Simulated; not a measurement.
# ThGeO4 (I4_1/amd): Th_i (6-fold void), q = +2

How does the lattice of ThGeO4 (I4_1/amd) respond to Th_i (6-fold void) at charge +2, and which states lie at the filling edge? The model is a cell of 48 host atoms with 1 Th put in.

Program: an electronic-structure code. Level of theory: plane-wave PAW DFT, PBEsol; relaxation and single points of a defect supercell at fixed charge in a uniform background. Results are calculated unless marked as measured.

### 1. Starting point

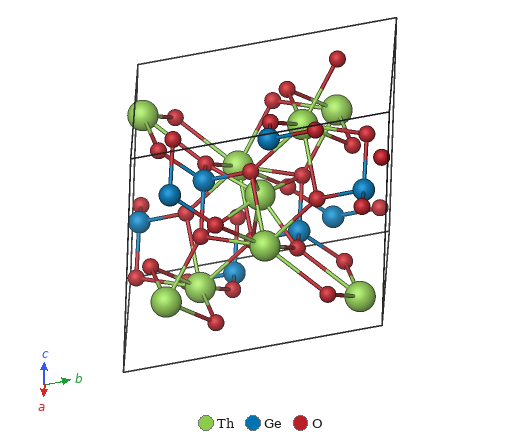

The starting structure, seen slightly off an axis (thorium green, germanium blue, oxygen red). Bonds to atoms that aren't drawn are left out.

The cell holds 49 atoms: 9 Th, 8 Ge and 32 O. Cell: a = 9.748 Å, b = 9.748 Å, c = 10.235 Å, α = 58.3°, β = 58.3°, γ = 63.3°. It derives from ThGeO4 (space group I4_1/amd). Nearest the centre at fractional (0.906, 0.218, 0.844): Th49 at 0.00 Å, Ge13 at 2.04 Å, Ge12 at 2.04 Å, O36 at 2.04 Å, O27 at 2.04 Å, O32 at 2.09 Å, O41 at 2.09 Å, O45 at 2.56 Å. The cell carries charge +2.

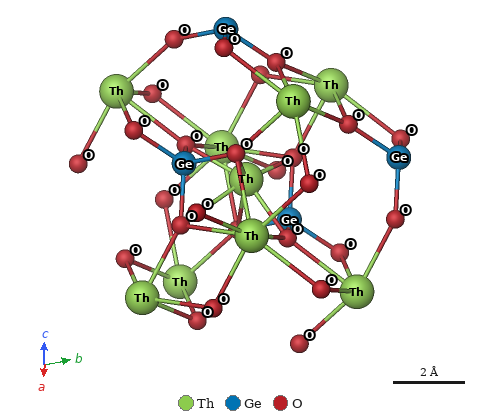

The atoms within 5 Å of the centre.

The host's dielectric constants go in as inputs: (3.93, 3.93, 4.27) for the electrons alone, (14.55, 14.55, 13.71) with the ions, from a response run on this crystal (DFPT, PBEsol) at that run's own cell.

The cell's shortest repeat is 9.7 Å.

### 2. Geometry, PBEsol

Random displacements of about 0.03 Å break the site symmetry at the start, so that the relaxation can reach a distorted minimum if there is one. Forces are taken at one point at (¼, ¼, ¼). The cell holds 2 electrons fewer than the neutral one, with a uniform background that keeps it neutral on the whole.

The input, qp2.relax/input.yaml:

```yaml
crystal:
  lattice:
    - [0.0, 7.23753662, 6.53044721]
    - [7.23753662, 0.0, 6.53044721]
    - [7.23753662, 7.23753662, 0.0]
  atoms:
    - { symbol: Th, position: [0.0, 0.0, 0.5] }
    - { symbol: Th, position: [0.25, 0.25, 0.75] }
    - { symbol: Th, position: [0.5, 0.5, 0.0] }
    - { symbol: Th, position: [0.75, 0.75, 0.25] }
    - { symbol: Th, position: [0.125, 0.625, 0.375] }
    - { symbol: Th, position: [0.375, 0.875, 0.625] }
    - { symbol: Th, position: [0.625, 0.125, 0.875] }
    - { symbol: Th, position: [0.875, 0.375, 0.125] }
    - { symbol: Ge, position: [0.125, 0.625, 0.875] }
    - { symbol: Ge, position: [0.375, 0.875, 0.125] }
    - { symbol: Ge, position: [0.625, 0.125, 0.375] }
    - { symbol: Ge, position: [0.875, 0.375, 0.625] }
    - { symbol: Ge, position: [0.0, 0.0, 0.0] }
    - { symbol: Ge, position: [0.25, 0.25, 0.25] }
    - { symbol: Ge, position: [0.5, 0.5, 0.5] }
    - { symbol: Ge, position: [0.75, 0.75, 0.75] }
    - { symbol: O, position: [0.00179468, 0.81917169, 0.18082831] }
    - { symbol: O, position: [0.25179468, 0.06917169, 0.43082831] }
    - { symbol: O, position: [0.50179468, 0.31917169, 0.68082831] }
    - { symbol: O, position: [0.75179468, 0.56917169, 0.93082831] }
    - { symbol: O, position: [0.12679468, 0.44417169, 0.87320532] }
    - { symbol: O, position: [0.37679468, 0.69417169, 0.12320532] }
    - { symbol: O, position: [0.62679468, 0.94417169, 0.37320532] }
    - { symbol: O, position: [0.87679468, 0.19417169, 0.62320532] }
    - { symbol: O, position: [0.19417169, 0.87679468, 0.30582831] }
    - { symbol: O, position: [0.44417169, 0.12679468, 0.55582831] }
    - { symbol: O, position: [0.69417169, 0.37679468, 0.80582831] }
    - { symbol: O, position: [0.94417169, 0.62679468, 0.05582831] }
    - { symbol: O, position: [0.06917169, 0.25179468, 0.24820532] }
    - { symbol: O, position: [0.31917169, 0.50179468, 0.49820532] }
    - { symbol: O, position: [0.56917169, 0.75179468, 0.74820532] }
    - { symbol: O, position: [0.81917169, 0.00179468, 0.99820532] }
    - { symbol: O, position: [0.24820532, 0.43082831, 0.25179468] }
    - { symbol: O, position: [0.49820532, 0.68082831, 0.50179468] }
    - { symbol: O, position: [0.74820532, 0.93082831, 0.75179468] }
    - { symbol: O, position: [0.99820532, 0.18082831, 0.00179468] }
    - { symbol: O, position: [0.12320532, 0.80582831, 0.69417169] }
    - { symbol: O, position: [0.37320532, 0.05582831, 0.94417169] }
    - { symbol: O, position: [0.62320532, 0.30582831, 0.19417169] }
    - { symbol: O, position: [0.87320532, 0.55582831, 0.44417169] }
    - { symbol: O, position: [0.05582831, 0.37320532, 0.62679468] }
    - { symbol: O, position: [0.30582831, 0.62320532, 0.87679468] }
    - { symbol: O, position: [0.55582831, 0.87320532, 0.12679468] }
    - { symbol: O, position: [0.80582831, 0.12320532, 0.37679468] }
    - { symbol: O, position: [0.18082831, 0.99820532, 0.81917169] }
    - { symbol: O, position: [0.43082831, 0.24820532, 0.06917169] }
    - { symbol: O, position: [0.68082831, 0.49820532, 0.31917169] }
    - { symbol: O, position: [0.93082831, 0.74820532, 0.56917169] }
  supercell: [1, 1, 1]
  defects:
    - { interstitial: { symbol: Th, position: [0.9065, 0.2185, 0.8435] } }
total_charge: 2
basis:
  ecutwfc: 420
  xc_grid: 2
hamiltonian:
  xc: pbesol
kpoints:
  mp_grid: { grid: [1, 1, 1], shift: [0.25, 0.25, 0.25] }
scf:
  occupations: { method: fixed }
  max_iter: 80
output:
  forces: true
  charged_corrections:
    epsilon: [3.93, 3.93, 4.27]
    static_epsilon: [14.55, 14.55, 13.71]
relax:
  f_tol: 0.02
  max_steps: 80
  random_displacement: { amplitude: 0.03, seed: 7181 }
checkpoint:
  write: "../qp2.relax.run"
  compress: false
  write_wavefunctions: true
  write_every: 100000
```

Command:

```bash
dft run input.yaml --threads 4 --pin off --max-ram 7536MiB --backend cpu --events-out ev --progress --plain --runs-dir out
```

Numbers of over 12 decimals in the logs are rounded to 6 here.

Log:

```text
[... repeated set-up lines and file paths are left out, and long positions are rounded to six places ...]
Engine: dft, aarch64-unknown-linux-gnu
Pseudopotentials: kind: paw
Pseudopotential: Th, paw, valence charge 12, recommended cutoff 420 eV (normal), Th.paw
Pseudopotential: Ge, paw, valence charge 14, recommended cutoff 420 eV (normal), Ge.paw
Pseudopotential: O, paw, valence charge 6, recommended cutoff 420 eV (normal), O.paw
Functional definition: PBEsol
  exchange = pbesol_x
  correlation = pbesol_c
Crystal: 49 atoms, lattice volume = 684.155 Å³
Basis set: ecut = 420 eV, 13357 PW (Γ), exchange–correlation on 144×144×144 points (8 copies of the dense FFT grid, shifted against one another)
Bands: 254, of which v1, the nominal top of the filled ones, is band 205 counted from 1 (204 counted from 0)
Symmetry: 1 space group operations
k-points: 1
Non-local potential: Th, projectors of the file, l = 0: 3, l = 1: 2, l = 2: 2, l = 3: 3
Non-local potential: Ge, projectors of the file, l = 0: 2, l = 1: 2, l = 2: 3, l = 3: 1
Non-local potential: O, projectors of the file, l = 0: 2, l = 1: 2, l = 2: 1
PAW form: soft (Blöchl's): semilocal exchange-correlation on the pseudo side does not see the compensation charge
PAW frozen core: Th, regenerated for the run's functional, and the local potential with it (the file was generated under x = pbe(κ = 0.804, μ = 0.219515), c = pbe(β = 0.066725))
PAW frozen core: Ge, regenerated for the run's functional, and the local potential with it (the file was generated under x = pbe(κ = 0.804, μ = 0.219515), c = pbe(β = 0.066725))
PAW frozen core: O, regenerated for the run's functional, and the local potential with it (the file was generated under x = pbe(κ = 0.804, μ = 0.219515), c = pbe(β = 0.066725))
PAW one-centre angular grid: Th, 590 points (default); XC on 64 Gauss nodes
PAW one-centre angular grid: Ge, 590 points (default); XC on 64 Gauss nodes
PAW one-centre angular grid: O, 110 points (default); XC on 64 Gauss nodes
Initial density: superposition of atomic densities (neutral atoms scaled as one to the charged cell's electrons: chi_scale 0, normalization atom), corrected by the library's trained network
Initial wavefunctions: pseudopotential atomic-orbital guess
Functional: x = pbesol(κ = 0.804, μ = 0.123457), c = pbesol(β = 0.046)
SCF iter   1: F=—  HF=-169538.116089 eV  |F-HF|=—  |Δ(HF+E_count)|=         —  Δρ=1.49e-2  dr2=1.20e0  ethr=1.77e-3  ⟨swp⟩=5.0  Hψ=859  notcnv=0  defer=46
preconditioner: auto → Resta (q_TF=auto, 2.505 Å⁻¹)  ε∞=3.9  [insulator: Δε(μ)=0.962 eV  Ē_g=16.414 eV  n_scr=172 (ndim 8)  ℏωp=28.1 eV  f_vac=0.068  ε∞_Penn≈3.9]
SCF iter   2: F=—  HF=-169537.791458 eV  |F-HF|=—  |Δ(HF+E_count)|=   3.25e-1  Δρ=6.49e-3  dr2=2.02e-1  ethr=2.93e-4  ⟨swp⟩=3.0  Hψ=475  notcnv=0  defer=47
SCF iter   3: F=—  HF=-169537.725458 eV  |F-HF|=—  |Δ(HF+E_count)|=   6.60e-2  Δρ=2.98e-3  dr2=5.03e-2  ethr=4.93e-5  ⟨swp⟩=3.0  Hψ=419  notcnv=0  defer=47
SCF iter   4: F=—  HF=-169537.713104 eV  |F-HF|=—  |Δ(HF+E_count)|=   1.24e-2  Δρ=5.99e-4  dr2=2.47e-3  ethr=1.23e-5  ⟨swp⟩=3.0  Hψ=419  notcnv=0  defer=47
SCF iter   5: F=—  HF=-169537.714410 eV  |F-HF|=—  |Δ(HF+E_count)|=   1.31e-3  Δρ=3.41e-4  dr2=9.45e-4  ethr=6.03e-7  ⟨swp⟩=2.0  Hψ=452  notcnv=0  defer=47
SCF iter   6: F=—  HF=-169537.714460 eV  |F-HF|=—  |Δ(HF+E_count)|=   5.00e-5  Δρ=1.56e-4  dr2=1.97e-4  ethr=2.30e-7  ⟨swp⟩=2.0  Hψ=406  notcnv=0  defer=47
SCF iter   7: F=—  HF=-169537.714464 eV  |F-HF|=—  |Δ(HF+E_count)|=   4.03e-6  Δρ=5.92e-5  dr2=3.23e-5  ethr=4.81e-8  ⟨swp⟩=2.0  Hψ=403  notcnv=0  defer=47
SCF iter   8: F=-169537.714475 eV  HF=-169537.714476 eV  |F-HF|=3.45e-7  |Δ(HF+E_count)|=   1.15e-5  Δρ=2.86e-5  dr2=5.99e-6  ethr=2.44e-9  ⟨swp⟩=5.0  Hψ=766  notcnv=0
SCF 1 converged in 8 iterations: F = -169537.714475 eV  dr2 = 5.99e-6
  greatest PAW one-centre occupation: 1.000 electrons in one spin orbital (limit 2), on the Ge atom at site 12 (counted from 0), in its partial waves of l = 2
relax step   1: F+E_penalty+E_count = -169537.71447539 eV  Δ(F+E_penalty+E_count) = +0.000e0 eV  max|allowed force component| = 2.577e1 eV/Å  Δτ_max = 0.0000 Å  (8 SCF iters, dr2 threshold 1.00e-5 eV, accepted)
[... the SCF cycles and remarks between the steps are left out from here to the last step ...]
relax step   2: F+E_penalty+E_count = -169546.07381236 eV  Δ(F+E_penalty+E_count) = -8.359e0 eV  max|allowed force component| = 9.429e0 eV/Å  Δτ_max = 0.1946 Å  (7 SCF iters, dr2 threshold 1.00e-4 eV, accepted)
relax step   3: F+E_penalty+E_count = -169550.90678825 eV  Δ(F+E_penalty+E_count) = -4.833e0 eV  max|allowed force component| = 3.205e0 eV/Å  Δτ_max = 0.1982 Å  (8 SCF iters, dr2 threshold 1.00e-4 eV, accepted)
relax step   4: F+E_penalty+E_count = -169552.29327347 eV  Δ(F+E_penalty+E_count) = -1.386e0 eV  max|allowed force component| = 1.440e0 eV/Å  Δτ_max = 0.1949 Å  (7 SCF iters, dr2 threshold 1.00e-4 eV, accepted)
relax step   5: F+E_penalty+E_count = -169553.23046281 eV  Δ(F+E_penalty+E_count) = -9.372e-1 eV  max|allowed force component| = 1.179e0 eV/Å  Δτ_max = 0.2000 Å  (8 SCF iters, dr2 threshold 1.00e-4 eV, accepted)
relax step   6: F+E_penalty+E_count = -169554.15073188 eV  Δ(F+E_penalty+E_count) = -9.203e-1 eV  max|allowed force component| = 1.490e0 eV/Å  Δτ_max = 0.1982 Å  (7 SCF iters, dr2 threshold 1.00e-4 eV, accepted)
relax step   7: F+E_penalty+E_count = -169554.82673335 eV  Δ(F+E_penalty+E_count) = -6.760e-1 eV  max|allowed force component| = 1.679e0 eV/Å  Δτ_max = 0.1910 Å  (6 SCF iters, dr2 threshold 1.00e-4 eV, accepted)
relax step   8: F+E_penalty+E_count = -169555.20465140 eV  Δ(F+E_penalty+E_count) = -3.779e-1 eV  max|allowed force component| = 1.073e0 eV/Å  Δτ_max = 0.1940 Å  (7 SCF iters, dr2 threshold 1.00e-4 eV, accepted)
relax step   9: F+E_penalty+E_count = -169555.49059993 eV  Δ(F+E_penalty+E_count) = -2.859e-1 eV  max|allowed force component| = 1.000e0 eV/Å  Δτ_max = 0.1390 Å  (7 SCF iters, dr2 threshold 1.00e-4 eV, accepted)
relax step  10: F+E_penalty+E_count = -169555.71757855 eV  Δ(F+E_penalty+E_count) = -2.270e-1 eV  max|allowed force component| = 3.350e-1 eV/Å  Δτ_max = 0.2000 Å  (7 SCF iters, dr2 threshold 1.00e-4 eV, accepted)
relax step  11: F+E_penalty+E_count = -169555.86608354 eV  Δ(F+E_penalty+E_count) = -1.485e-1 eV  max|allowed force component| = 6.152e-1 eV/Å  Δτ_max = 0.1954 Å  (7 SCF iters, dr2 threshold 1.26e-5 eV, accepted)
relax step  12: F+E_penalty+E_count = -169556.02531265 eV  Δ(F+E_penalty+E_count) = -1.592e-1 eV  max|allowed force component| = 8.426e-1 eV/Å  Δτ_max = 0.1945 Å  (6 SCF iters, dr2 threshold 4.25e-5 eV, accepted)
[...]
relax step  17: F+E_penalty+E_count = -169557.20647174 eV  Δ(F+E_penalty+E_count) = -8.565e-2 eV  max|allowed force component| = 5.733e-1 eV/Å  Δτ_max = 0.1289 Å  (6 SCF iters, dr2 threshold 1.00e-4 eV, accepted)
relax step  18: F+E_penalty+E_count = -169557.28714723 eV  Δ(F+E_penalty+E_count) = -8.068e-2 eV  max|allowed force component| = 2.828e-1 eV/Å  Δτ_max = 0.0529 Å  (5 SCF iters, dr2 threshold 1.00e-4 eV, accepted)
relax step  19: F+E_penalty+E_count = -169557.23433691 eV  Δ(F+E_penalty+E_count) = +5.281e-2 eV  max|allowed force component| = 6.721e-1 eV/Å  Δτ_max = 0.2000 Å  (7 SCF iters, dr2 threshold 1.95e-5 eV, rejected (line search))
relax step  20: F+E_penalty+E_count = -169557.36536170 eV  Δ(F+E_penalty+E_count) = -7.821e-2 eV  max|allowed force component| = 1.197e-1 eV/Å  Δτ_max = 0.0977 Å  (10 SCF iters, accepted)
relax step  21: F+E_penalty+E_count = -169557.39939222 eV  Δ(F+E_penalty+E_count) = -3.403e-2 eV  max|allowed force component| = 1.702e-1 eV/Å  Δτ_max = 0.1000 Å  (7 SCF iters, dr2 threshold 2.57e-6 eV, accepted)
relax step  22: F+E_penalty+E_count = -169557.40714928 eV  Δ(F+E_penalty+E_count) = -7.757e-3 eV  max|allowed force component| = 2.764e-1 eV/Å  Δτ_max = 0.0420 Å  (7 SCF iters, dr2 threshold 5.19e-6 eV, accepted)
relax step  23: F+E_penalty+E_count = -169557.41343377 eV  Δ(F+E_penalty+E_count) = -6.284e-3 eV  max|allowed force component| = 5.548e-2 eV/Å  Δτ_max = 0.0255 Å  (5 SCF iters, dr2 threshold 7.64e-5 eV, accepted)
relax step  24: F+E_penalty+E_count = -169557.40352430 eV  Δ(F+E_penalty+E_count) = +9.909e-3 eV  max|allowed force component| = 1.550e-1 eV/Å  Δτ_max = 0.0738 Å  (9 SCF iters, rejected (line search))
relax step  25: F+E_penalty+E_count = -169557.41497923 eV  Δ(F+E_penalty+E_count) = -1.545e-3 eV  max|allowed force component| = 5.617e-2 eV/Å  Δτ_max = 0.0235 Å  (9 SCF iters, accepted)
relax step  26: F+E_penalty+E_count = -169557.41588024 eV  Δ(F+E_penalty+E_count) = -9.010e-4 eV  max|allowed force component| = 3.602e-2 eV/Å  Δτ_max = 0.0080 Å  (7 SCF iters, accepted)
relax step  27: F+E_penalty+E_count = -169557.41514562 eV  Δ(F+E_penalty+E_count) = +7.346e-4 eV  max|allowed force component| = 6.427e-2 eV/Å  Δτ_max = 0.0224 Å  (6 SCF iters, dr2 threshold 5.33e-7 eV, rejected (line search))
SCF iter   1: F=—  HF=-169557.415890 eV  |F-HF|=—  |Δ(HF+E_count)|=         —  Δρ=7.77e-4  dr2=2.10e-3  ethr=4.89e-6  ⟨swp⟩=5.0  Hψ=516  notcnv=0  defer=47
SCF iter   2: F=—  HF=-169557.415511 eV  |F-HF|=—  |Δ(HF+E_count)|=   3.79e-4  Δρ=3.89e-4  dr2=5.38e-4  ethr=5.12e-7  ⟨swp⟩=2.0  Hψ=371  notcnv=0  defer=47
SCF iter   3: F=—  HF=-169557.415449 eV  |F-HF|=—  |Δ(HF+E_count)|=   6.13e-5  Δρ=1.71e-4  dr2=1.65e-4  ethr=1.31e-7  ⟨swp⟩=2.0  Hψ=396  notcnv=0  defer=44
SCF iter   4: F=—  HF=-169557.415382 eV  |F-HF|=—  |Δ(HF+E_count)|=   6.73e-5  Δρ=3.02e-5  dr2=5.78e-6  ethr=4.02e-8  ⟨swp⟩=2.0  Hψ=342  notcnv=0  defer=44
SCF iter   5: F=—  HF=-169557.416149 eV  |F-HF|=—  |Δ(HF+E_count)|=   7.67e-4  Δρ=1.18e-5  dr2=8.09e-7  ethr=1.41e-9  ⟨swp⟩=2.0  Hψ=308  notcnv=0  defer=44
SCF iter   6: F=—  HF=-169557.416149 eV  |F-HF|=—  |Δ(HF+E_count)|=   1.67e-8  Δρ=4.89e-6  dr2=1.41e-7  ethr=1.97e-10  ⟨swp⟩=2.0  Hψ=364  notcnv=0  defer=44
SCF iter   7: F=-169557.416149 eV  HF=-169557.416149 eV  |F-HF|=7.16e-9  |Δ(HF+E_count)|=   3.24e-8  Δρ=1.49e-6  dr2=1.56e-8  ethr=2.44e-11  ⟨swp⟩=4.0  Hψ=745  notcnv=0
SCF 28 converged in 7 iterations: F = -169557.416149 eV  dr2 = 1.56e-8
relax step  28: F+E_penalty+E_count = -169557.41614890 eV  Δ(F+E_penalty+E_count) = -2.687e-4 eV  max|allowed force component| = 1.303e-2 eV/Å  Δτ_max = 0.0077 Å  (7 SCF iters, accepted)
NSCF: frozen V_eff on 1 k-points
the band table was solved once a step of the walk had ended and its energy, with any forces and stress, was formed, with the checks that follow a solve (1212 applications of the Hamiltonian). They found nothing against the state; [...]
SCF converged after 7 iterations
Free energy (F): -169557.416149 eV
Harris-Foulkes:  -169557.416149 eV  (|F-HF|=7.16e-9)
Internal energy: -169557.416149 eV  (E = F + TS)
E sigma→0 (E₀):  -169557.416149 eV
Fermi energy:    9.868714 eV
--- Per-component energies (eV) ---
  E_band       = -1260.374162
  E_kinetic    = 8546.414168
  E_local      = -36082.902782  (includes V_loc(G=0)·N_el)
  E_nonlocal   = 6381.093791
  E_hartree    = 14570.753523
  E_xc         = -6406.434013
  E_vxc        = -5111.010312  (∫ρ·V_xc dr)
  E_paw        = -127606.933789  (= ΣΔE_a)
  E_vpaw       = -4135.555213  (= ΣTr[D̂ρ^β])
  E_aug_tail   = 0.080066  (compensation charges beyond the density's cutoff)
  E_ewald      = -28969.195773
  E_core_change = 9.708660  (= ΣΔE_core)
  E_smearing   = -0.000000  (= −TS)
  E_closure    = 0.000000  (closes the sum)
  E_deformation_potential = 36.710342  (in the stress; not in F)
  Σ components = -169557.416149   (vs F -169557.416149, Δ=0.00e0)
--- Forces (eV/Å), atoms counted from 1 ---
  atom   1  Th     0.00031125     0.00058318     0.00092517
  atom   2  Th    -0.01077458    -0.00566575    -0.00618955
  [... 4 atoms left out ...]
  atom   7  Th     0.00477822     0.00577296     0.01169064
  [... 4 atoms left out ...]
  atom  12  Ge     0.01231335     0.00615674     0.00110072
  atom  13  Ge    -0.00260633    -0.00493875     0.00397047
  [... 10 atoms left out ...]
  atom  24  O     -0.00744420    -0.00414933     0.00310047
  [... 2 atoms left out ...]
  atom  27  O      0.00613378    -0.00704758    -0.00250672
  [... 4 atoms left out ...]
  atom  32  O      0.00182920     0.00462144    -0.00705323
  [... 3 atoms left out ...]
  atom  36  O      0.00317834    -0.00157072     0.00191256
  [... 4 atoms left out ...]
  atom  41  O     -0.00108325     0.00172554    -0.00316275
  [... 3 atoms left out ...]
  atom  45  O     -0.00351010     0.00183563     0.00130715
  [... 3 atoms left out ...]
  atom  49  Th    -0.00370770    -0.00176002    -0.00475298
  max |Σ_I F_I| component: 3.01e-5 eV/Å
--- Charged-cell corrections in eV (Makov–Payne, q = +2.000 e, ε = [14.550, 14.550, 13.710]) ---
  F (periodic)     = -169557.416149  (uncorrected; the corrections below are reported, never added to it)
  E_corr1          = +0.661750  (monopole, q²α_M/2ε̄L, of the cell on which ε is isotropic)
  F Makov-Payne    = -169556.754399  (F + E_corr1; no measured alignment; for a localised charge, not one spread in a band: unchecked)
  no potential alignment in this run, which stands beside a crystal: run the host's input off dft write-host-input, and read the two finished runs by dft place-levels (neither reads a slab, a wire or a sheet, whose cell leaves a vacuum)
--- Band table (eV) ---
  k-point 0: bands = ["-27.9496", "-27.9071", "-27.8510", "-27.7551", [... 246 left out ...] "14.7136", "14.7387", "14.7538", "14.7773"]
--- Relaxed structure (28 steps of the walk, 25 accepted, 0 SCFs on fresh bases) ---
  F+E_penalty+E_count = -169557.41614890 eV   max|allowed force component| = 1.303e-2 eV/Å
  atoms:
    - { symbol: Th, position: [0.000784, -0.021629, 0.520503] }
    - { symbol: Th, position: [0.284957, 0.245919, 0.742677] }
    [... 4 atoms left out ...]
    - { symbol: Th, position: [0.611710, 0.124205, 0.886626] }
    [... 4 atoms left out ...]
    - { symbol: Ge, position: [0.847249, 0.377936, 0.454088] }
    - { symbol: Ge, position: [0.014223, -0.006763, 0.000817] }
    [... 10 atoms left out ...]
    - { symbol: O, position: [0.877779, 0.193270, 0.638160] }
    [... 2 atoms left out ...]
    - { symbol: O, position: [0.627154, 0.382437, 0.829158] }
    [... 4 atoms left out ...]
    - { symbol: O, position: [0.827433, 0.027751, 0.981105] }
    [... 3 atoms left out ...]
    - { symbol: O, position: [0.994946, 0.195965, -0.019819] }
    [... 4 atoms left out ...]
    - { symbol: O, position: [0.128481, 0.359504, 0.596290] }
    [... 3 atoms left out ...]
    - { symbol: O, position: [0.190224, 0.999317, 0.818065] }
    [... 3 atoms left out ...]
    - { symbol: Th, position: [0.883237, 0.347727, 0.757069] }
```

The job ended after 3.7 min (4 threads of Arm Neoverse V1, shared host; peak memory 1.3 GiB).

(Part 1 of 3 ends here.)

[Logs are printed without paths, hosts, clocks, repeated set-up lines and the standing remarks that a program may print on its own settings, such as how far it seeks lower states.]

[Hosts, paths, dates, database ids (printed as entryN), source tags and the programs' standing remarks are cut or masked in the printed files.]

[A defect's name tells the site on which it was built; relaxed atoms can leave that site.]

[For some hosts the program warned that the k-mesh of the response run may be too coarse for force constants and the static dielectric constant; such warnings are not shown here.]
